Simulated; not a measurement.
# C₆H₁₂HfO₆: geometry relaxation (part 1 of 2)

System: C₆H₁₂HfO₆ (cis-Hf(OMe)2(OAc)2).
Method: RKS r2SCAN-D4/def2-SVP.

The geometry: GFN2-xTB start. Figures and captions count atoms from 1; the log counts them from 0 in places.

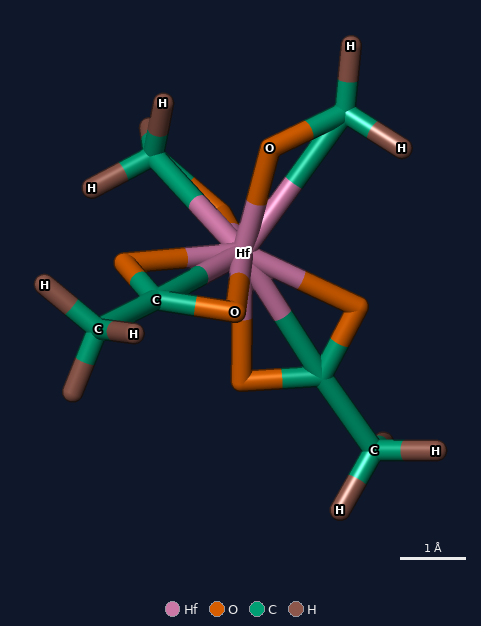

The starting structure (stick view, seen at a tilt). Sticks mark near contacts. Bond lengths as drawn: C–C 1.50 Å, C–H 1.09 to 1.11 Å, C–Hf 2.40 to 2.72 Å, C–O 1.25 to 1.40 Å and Hf–O 1.86 to 2.11 Å.

### The input
```yaml
crystal:
  periodic: [false, false, false]
  atoms:
    - {symbol: Hf, position_ang: [0.188170, 0.003360, 0.205740]}
    - {symbol: O, position_ang: [0.075140, -0.040260, 2.060900]}
    - {symbol: C, position_ang: [0.627430, -1.212070, 2.597090]}
    - {symbol: H, position_ang: [-0.021510, -2.077840, 2.384570]}
    - {symbol: H, position_ang: [0.717170, -1.104330, 3.686520]}
    - {symbol: H, position_ang: [1.630600, -1.396160, 2.170820]}
    - {symbol: O, position_ang: [2.040470, 0.031250, 0.043900]}
    - {symbol: C, position_ang: [2.608550, 1.166540, 0.638940]}
    - {symbol: H, position_ang: [2.344110, 2.074480, 0.071420]}
    - {symbol: H, position_ang: [3.702130, 1.064150, 0.642400]}
    - {symbol: H, position_ang: [2.254630, 1.272830, 1.680150]}
    - {symbol: O, position_ang: [-1.876170, 0.402390, 0.045890]}
    - {symbol: C, position_ang: [-1.573160, 1.616460, -0.042310]}
    - {symbol: C, position_ang: [-2.630880, 2.670620, -0.218630]}
    - {symbol: O, position_ang: [-0.350830, 1.949420, -0.002350]}
    - {symbol: H, position_ang: [-3.579270, 2.313690, 0.171150]}
    - {symbol: H, position_ang: [-2.738250, 2.873360, -1.283110]}
    - {symbol: H, position_ang: [-2.323520, 3.586080, 0.278420]}
    - {symbol: O, position_ang: [-0.037530, -1.936300, -0.353960]}
    - {symbol: C, position_ang: [-0.091120, -1.589170, -1.571690]}
    - {symbol: C, position_ang: [-0.226520, -2.634290, -2.644100]}
    - {symbol: O, position_ang: [-0.020540, -0.370370, -1.860460]}
    - {symbol: H, position_ang: [-0.805170, -3.474660, -2.271820]}
    - {symbol: H, position_ang: [0.771410, -2.986020, -2.900660]}
    - {symbol: H, position_ang: [-0.685330, -2.203160, -3.528810]}
basis:
  gaussian: {orbitals: def2-SVP}
hamiltonian: {xc: r2scan, dispersion: d4}
scf: {lower_state_search: "off"}
output: {orbitals: {seedname: orbitals}}
relax: {f_tol: 0.03, max_steps: 70}
```

Launched with:
```bash
dft run in.yaml --threads 2 --pin off --events-out ev --progress --plain --max-ram 22528MiB --backend cuda --devices 0, --max-vram 18GiB
```

### Log
```
Functional definition: r2SCAN
  name "r2SCAN"
  cite "Furness, Kaplan, Ning, Perdew & Sun, J. Phys. Chem. Lett. 11, 8208 (2020) doi:10.1021/acs.jpclett.0c02405"
  cite "Furness, Kaplan, Ning, Perdew & Sun, J. Phys. Chem. Lett. 11, 9248 (2020) doi:10.1021/acs.jpclett.0c03077"
  parent r2scan
  parameter k0 = 0.174
  parameter k1 = 0.065
  parameter a1 = 4.9479
  exchange = r2scan_x(k0 = k0, k1 = k1, a1 = a1)
  correlation = r2scan_c
these checks for a lower state are left out or cut short: stability, starts, cluster_reference, orbital_swaps, neighbouring_geometries, increment
2816 factors; their error is unknown
mean field evaluation 1: about -19966.3576 eV, gradient 1.1e2 eV
mean field evaluation 2: about -19904.2633 eV, gradient 2.1e2 eV
mean field evaluation 4: about -19989.8266 eV, gradient 1.3e1 eV
mean field evaluation 8: about -19990.1108 eV, gradient 2.3e-1 eV
mean field evaluation 16: about -19989.9683 eV, gradient 1.7e-3 eV
mean field -19989.96832104 eV, -734.6177861112 hartree, gradient 6.0e-6 eV, S^2 0.000000; 0 other end points of the search recorded, 0 dependent functions left out
the calculation of the forces begins
reference -19989.96834884 eV, -734.6177871327 hartree; 54, 54 occupied and 206, 206 virtual orbitals, 2816 factors
relax step   1: F+E_penalty+E_count = -19990.16260714 eV  Δ(F+E_penalty+E_count) = +0.000e0 eV  max|allowed force component| = 3.368e0 eV/Å  Δτ_max = 0.0000 Å  (23 SCF iters, accepted)
these checks for a lower state are left out or cut short: stability, starts, cluster_reference, orbital_swaps, neighbouring_geometries, increment
2816 factors; their error is unknown
mean field evaluation 32: about -19991.4364 eV, gradient 4.2e-4 eV
mean field -19991.43636814 eV, -734.6717358467 hartree, gradient 1.3e-6 eV, S^2 0.000000; 0 other end points of the search recorded, 0 dependent functions left out
[... from here on the field's lines of each further geometry are left out, up to the last ...]
relax step   2: F+E_penalty+E_count = -19991.61885177 eV  Δ(F+E_penalty+E_count) = -1.456e0 eV  max|allowed force component| = 7.510e-1 eV/Å  Δτ_max = 0.1946 Å  (26 SCF iters, accepted)
relax step   3: F+E_penalty+E_count = -19991.85523053 eV  Δ(F+E_penalty+E_count) = -2.364e-1 eV  max|allowed force component| = 6.099e-1 eV/Å  Δτ_max = 0.1941 Å  (26 SCF iters, accepted)
relax step   4: F+E_penalty+E_count = -19991.96436852 eV  Δ(F+E_penalty+E_count) = -1.091e-1 eV  max|allowed force component| = 1.248e0 eV/Å  Δτ_max = 0.1940 Å  (26 SCF iters, accepted)
relax step   5: F+E_penalty+E_count = -19992.13320158 eV  Δ(F+E_penalty+E_count) = -1.688e-1 eV  max|allowed force component| = 4.415e-1 eV/Å  Δτ_max = 0.2000 Å  (26 SCF iters, accepted)
relax step   6: F+E_penalty+E_count = -19992.19707091 eV  Δ(F+E_penalty+E_count) = -6.387e-2 eV  max|allowed force component| = 2.468e-1 eV/Å  Δτ_max = 0.2000 Å  (28 SCF iters, accepted)
relax step   7: F+E_penalty+E_count = -19992.24177249 eV  Δ(F+E_penalty+E_count) = -4.470e-2 eV  max|allowed force component| = 2.044e-1 eV/Å  Δτ_max = 0.2000 Å  (28 SCF iters, accepted)
relax step   8: F+E_penalty+E_count = -19992.26944585 eV  Δ(F+E_penalty+E_count) = -2.767e-2 eV  max|allowed force component| = 2.606e-1 eV/Å  Δτ_max = 0.1936 Å  (21 SCF iters, accepted)
relax step   9: F+E_penalty+E_count = -19992.28926677 eV  Δ(F+E_penalty+E_count) = -1.982e-2 eV  max|allowed force component| = 2.996e-1 eV/Å  Δτ_max = 0.1950 Å  (21 SCF iters, accepted)
relax step  10: F+E_penalty+E_count = -19992.29924487 eV  Δ(F+E_penalty+E_count) = -9.978e-3 eV  max|allowed force component| = 4.311e-1 eV/Å  Δτ_max = 0.1987 Å  (22 SCF iters, accepted)
relax step  11: F+E_penalty+E_count = -19992.31863102 eV  Δ(F+E_penalty+E_count) = -1.939e-2 eV  max|allowed force component| = 2.893e-1 eV/Å  Δτ_max = 0.0769 Å  (21 SCF iters, accepted)
relax step  12: F+E_penalty+E_count = -19992.32767299 eV  Δ(F+E_penalty+E_count) = -9.042e-3 eV  max|allowed force component| = 1.439e-1 eV/Å  Δτ_max = 0.0748 Å  (21 SCF iters, accepted)
relax step  13: F+E_penalty+E_count = -19992.33459844 eV  Δ(F+E_penalty+E_count) = -6.925e-3 eV  max|allowed force component| = 1.215e-1 eV/Å  Δτ_max = 0.1154 Å  (21 SCF iters, accepted)
relax step  14: F+E_penalty+E_count = -19992.33797395 eV  Δ(F+E_penalty+E_count) = -3.376e-3 eV  max|allowed force component| = 1.083e-1 eV/Å  Δτ_max = 0.1149 Å  (21 SCF iters, accepted)
relax step  15: F+E_penalty+E_count = -19992.33944938 eV  Δ(F+E_penalty+E_count) = -1.475e-3 eV  max|allowed force component| = 6.193e-2 eV/Å  Δτ_max = 0.0385 Å  (21 SCF iters, accepted)
the calculation of the forces begins
reference -19992.16908313 eV, -734.6986626261 hartree; 54, 54 occupied and 206, 206 virtual orbitals, 2816 factors
relax step  16: F+E_penalty+E_count = -19992.34048233 eV  Δ(F+E_penalty+E_count) = -1.033e-3 eV  max|allowed force component| = 3.551e-2 eV/Å  Δτ_max = 0.0498 Å  (21 SCF iters, accepted)
these checks for a lower state are left out or cut short: stability, starts, cluster_reference, orbital_swaps, neighbouring_geometries, increment
2816 factors; their error is unknown
mean field -19992.16934325 eV, -734.6986721853 hartree, gradient 3.0e-6 eV, S^2 0.000000; 0 other end points of the search recorded, 0 dependent functions left out
the calculation of the forces begins
reference -19992.16937064 eV, -734.6986731918 hartree; 54, 54 occupied and 206, 206 virtual orbitals, 2816 factors
relax step  17: F+E_penalty+E_count = -19992.34080598 eV  Δ(F+E_penalty+E_count) = -3.237e-4 eV  max|allowed force component| = 1.402e-2 eV/Å  Δτ_max = 0.0406 Å  (21 SCF iters, accepted)
```

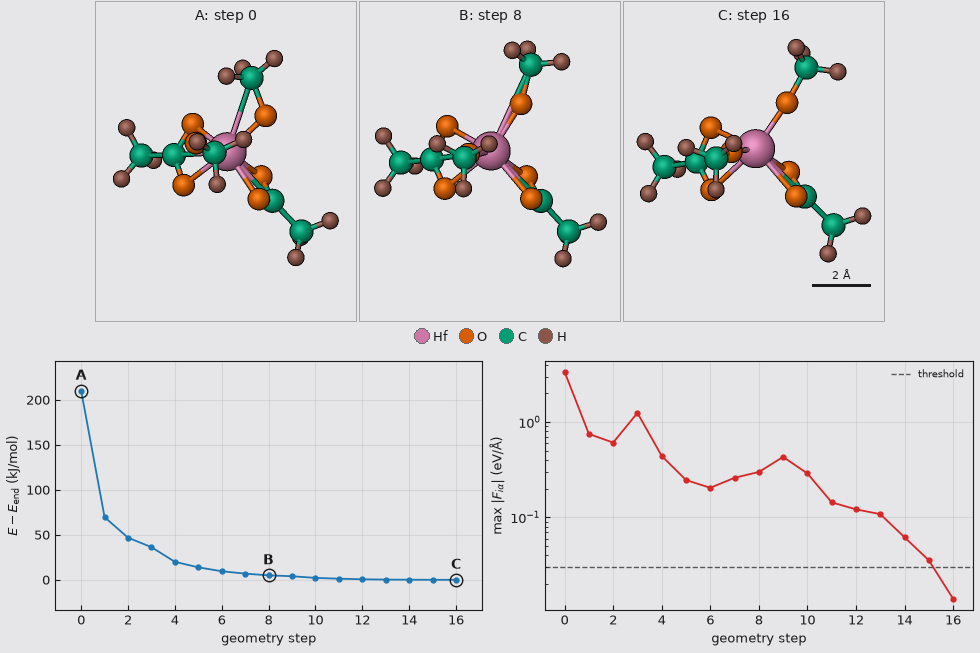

Frames of the relaxation (ball-and-stick view, seen at a tilt) above the curves, on which the letters mark them (the first geometry is step 0 here and step 1 in the log).

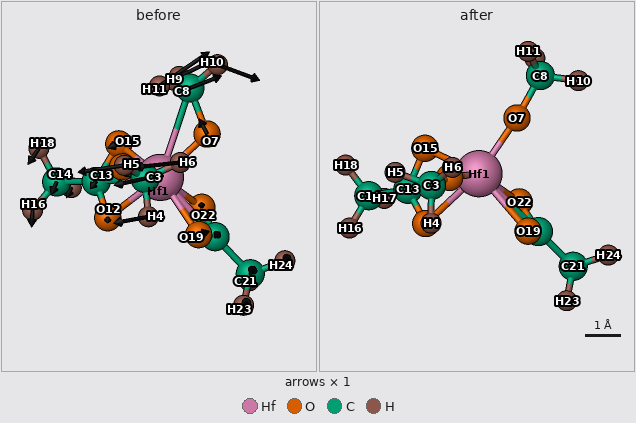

Before (left) and after (right) the relaxation, at one scale (ball-and-stick view, seen at a tilt). The black arrows give the displacements, at true length. The largest move after the best rigid fit is that of H6, 1.78 Å. By element the largest moves are H 1.78 Å, C 1.04 Å, O 0.56 Å, Hf 0.18 Å. Among the contacts that change: Hf1–C3 2.718 → 3.310 Å, Hf1–C13 2.401 → 2.594 Å, Hf1–C20 2.403 → 2.595 Å, Hf1–O22 2.110 → 2.287 Å. Among the angles that change: Hf1–O7–C8 112.3° → 172.7°, Hf1–O15–C13 90.4° → 93.6°, Hf1–C13–C14 177.5° → 175.0°. Over 16 geometry steps the energy falls by 210.2 kJ/mol. Largest force component: 3.4 eV/Å at the start, 0.014 eV/Å at the end. (Atoms are counted from 1 in the order of the input.)

```
Total energy: -19992.34083337 eV, -734.7049743310 hartree
Atom 0 at     0.311000    -0.007154     0.336555 Å, force     0.005889    -0.002674     0.005413 eV/Å
Atom 1 at     0.164766    -0.603332     2.163364 Å, force    -0.000581    -0.002142     0.009589 eV/Å
Atom 2 at     0.018727    -1.188962     3.414271 Å, force    -0.000876     0.004917     0.008579 eV/Å
Atom 3 at    -0.644895    -2.071287     3.366114 Å, force     0.001251     0.000326    -0.002975 eV/Å
Atom 4 at    -0.420398    -0.472239     4.132290 Å, force     0.005297    -0.005889    -0.013529 eV/Å
Atom 5 at     0.995506    -1.515769     3.815785 Å, force    -0.003038     0.003464    -0.004838 eV/Å
Atom 6 at     2.142300     0.564717     0.150337 Å, force     0.013048     0.002939     0.001397 eV/Å
Atom 7 at     3.396872     1.141225    -0.000444 Å, force     0.007009    -0.007764    -0.002438 eV/Å
Atom 8 at     3.336958     2.078703    -0.582454 Å, force    -0.003030     0.000163     0.001859 eV/Å
Atom 9 at     4.081057     0.454661    -0.532268 Å, force    -0.014024     0.006901     0.007196 eV/Å
Atom 10 at     3.847180     1.375035     0.981862 Å, force    -0.006209    -0.002934    -0.005138 eV/Å
Atom 11 at    -1.953315     0.195838     0.123114 Å, force    -0.002009     0.000948     0.004788 eV/Å
Atom 12 at    -1.824191     1.452071     0.137005 Å, force     0.009543    -0.002590    -0.013217 eV/Å
Atom 13 at    -2.988566     2.366146    -0.063383 Å, force    -0.005903     0.005106     0.003069 eV/Å
Atom 14 at    -0.644474     1.942959     0.292025 Å, force    -0.005320     0.001720    -0.000389 eV/Å
Atom 15 at    -3.924977     1.861453     0.204397 Å, force    -0.000221     0.001751    -0.001857 eV/Å
Atom 16 at    -3.028891     2.634589    -1.131726 Å, force     0.004363     0.000379     0.004197 eV/Å
Atom 17 at    -2.852379     3.292767     0.509423 Å, force    -0.002451    -0.002439     0.000084 eV/Å
Atom 18 at     0.227155    -1.935407    -0.656147 Å, force     0.005215    -0.000020    -0.001270 eV/Å
Atom 19 at     0.059487    -1.421599    -1.824857 Å, force    -0.003831     0.007840     0.002062 eV/Å
Atom 20 at    -0.073947    -2.318770    -3.011982 Å, force     0.007247    -0.002245    -0.004609 eV/Å
Atom 21 at     0.034519    -0.163719    -1.928579 Å, force    -0.006128    -0.004980     0.001318 eV/Å
Atom 22 at    -0.732396    -3.163963    -2.768857 Å, force    -0.003954     0.000135     0.000651 eV/Å
Atom 23 at     0.918898    -2.735489    -3.245550 Å, force    -0.002669    -0.003626     0.001588 eV/Å
Atom 24 at    -0.445983    -1.762473    -3.880283 Å, force     0.001382     0.000714    -0.001529 eV/Å
Dipole moment:    -0.051482    -0.004656    -0.101829 e Å
Checks for a lower state left out: stability, starts, cluster_reference, orbital_swaps, neighbouring_geometries, increment
```

### Trajectory as extended XYZ (Å, eV, eV/Å), 9 of the 17 frames kept, from step=1 to step=17
```
25
Properties=species:S:1:pos:R:3:forces:R:3 step=1 energy=-19990.16261
Hf    0.1882    0.0034    0.2057    0.0543  -0.0336   0.0530
O     0.0751   -0.0403    2.0609   -0.2758  -0.3071   3.3678
C     0.6274   -1.2121    2.5971   -0.0557  -0.0503   0.6660
H    -0.0215   -2.0778    2.3846    0.0583  -0.1902   0.1117
H     0.7172   -1.1043    3.6865    0.1228  -0.1685   0.2004
H     1.6306   -1.3962    2.1708    0.1298  -0.1813   0.0964
O     2.0405    0.0312    0.0439    3.3456   0.2922  -0.3441
C     2.6086    1.1665    0.6389    0.6780   0.0442  -0.0632
H     2.3441    2.0745    0.0714    0.1231   0.1864   0.0674
H     3.7021    1.0641    0.6424    0.2116   0.1697   0.1080
H     2.2546    1.2728    1.6802    0.1008   0.1708   0.1381
O    -1.8762    0.4024    0.0459   -2.1983   0.0417  -0.2434
C    -1.5732    1.6165   -0.0423   -2.0555   1.0650  -0.2315
C    -2.6309    2.6706   -0.2186    0.4208  -0.4178   0.2627
O    -0.3508    1.9494   -0.0024    0.5185   2.2428  -0.4174
H    -3.5793    2.3137    0.1711   -0.3547  -0.1342   0.0994
H    -2.7382    2.8734   -1.2831   -0.0229   0.0844  -0.4255
H    -2.3235    3.5861    0.2784    0.1110   0.3805   0.1371
O    -0.0375   -1.9363   -0.3540   -0.3643  -2.2368   0.4930
C    -0.0911   -1.5892   -1.5717   -0.3602  -1.0169  -2.0508
C    -0.2265   -2.6343   -2.6441   -0.0425   0.4272   0.4506
O    -0.0205   -0.3704   -1.8605   -0.2531  -0.0203  -2.1789
H    -0.8052   -3.4747   -2.2718   -0.1725  -0.3452   0.1377
H     0.7714   -2.9860   -2.9007    0.4033  -0.1655  -0.1072
H    -0.6853   -2.2032   -3.5288   -0.1223   0.1628  -0.3272
25
Properties=species:S:1:pos:R:3:forces:R:3 step=3 energy=-19991.85523
Hf    0.1671    0.0031    0.1873    0.2300   0.0213   0.2706
O     0.0665   -0.2759    2.1405    0.3413  -0.6099  -0.5472
C     0.6763   -1.3705    2.8070   -0.1534   0.1564   0.1233
H     0.0829   -2.2987    2.6786    0.0459   0.1296   0.0364
H     0.7584   -1.1676    3.8907   -0.0292   0.0250  -0.0647
H     1.6992   -1.5644    2.4218   -0.0638   0.0399   0.0325
O     2.1198    0.2686    0.0432   -0.5184   0.5975   0.3832
C     2.8248    1.3192    0.6871    0.1067  -0.1519  -0.1822
H     2.6462    2.2906    0.1814    0.0409  -0.1442   0.0380
H     3.9128    1.1237    0.6696   -0.0691  -0.0252  -0.0242
H     2.5162    1.4257    1.7478    0.0239  -0.0391  -0.0668
O    -2.0527    0.5202    0.0002    0.1620   0.0467  -0.1516
C    -1.7280    1.7341   -0.1240   -0.1525   0.0644   0.5513
C    -2.7574    2.8059   -0.2506    0.0612  -0.0468  -0.1863
O    -0.4760    2.0462   -0.0833    0.0266  -0.0544  -0.1796
H    -3.7159    2.4543    0.1484   -0.0199   0.0148  -0.0165
H    -2.8754    3.0214   -1.3242   -0.0645   0.0865  -0.0198
H    -2.4195    3.7227    0.2483    0.0049   0.0146  -0.0124
O    -0.1403   -2.0295   -0.4763    0.0854   0.0264   0.0232
C    -0.1695   -1.7039   -1.7248   -0.1669  -0.0667  -0.1131
C    -0.2632   -2.7653   -2.7686   -0.0005   0.0283   0.0525
O    -0.0950   -0.4827   -2.0331    0.1002  -0.0039   0.1288
H    -0.8387   -3.6204   -2.3934   -0.0021  -0.0331  -0.0190
H     0.7604   -3.1073   -2.9888    0.0052  -0.0393  -0.0276
H    -0.6990   -2.3492   -3.6847    0.0063  -0.0367  -0.0288
```

The r2SCAN-D4/def2-SVP relaxation behind this (25 atoms in its input) took 62 s (wall time) on one NVIDIA H100 GPU, with 2 threads of AMD EPYC 7R13. The host and GPU were shared, so the time is rough. The program was a development build.
